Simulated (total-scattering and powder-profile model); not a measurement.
# From distances to a structure

The pair distribution function below belongs to copper. It was computed for X-rays, with data up to Q = 22 Å⁻¹. What is the structure, and how long is the edge of its cell?

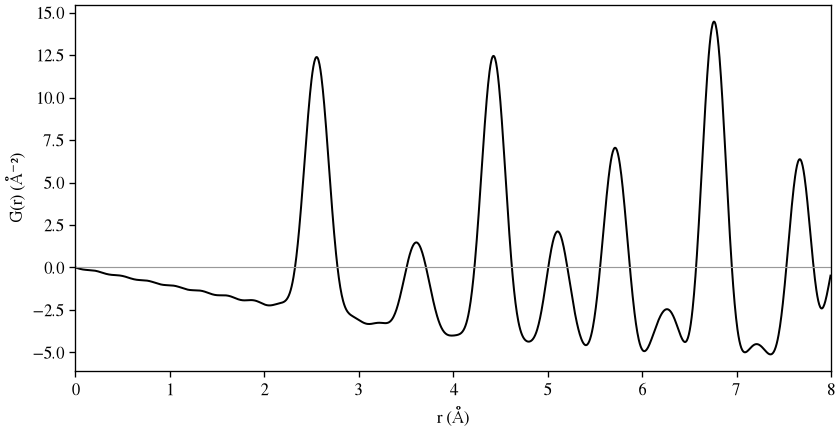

**Solution.** The first three peaks stand at 2.55 Å, 3.61 Å and 4.43 Å, in the ratio 1 : 1.42 : 1.74. That ratio, 1 : √2 : √3, fits a face-centred cubic metal, but a simple cubic one too. The density decides: with 0.0847 atoms/Å³ a face-centred cell of edge √2 r₁ holds 4.0 atoms, as it should, while a simple cubic one of edge r₁ would hold 1.4 in place of one. The edge is a = √2 r₁ = 3.61 Å; the structure of Cu used for the curve has 3.615 Å.
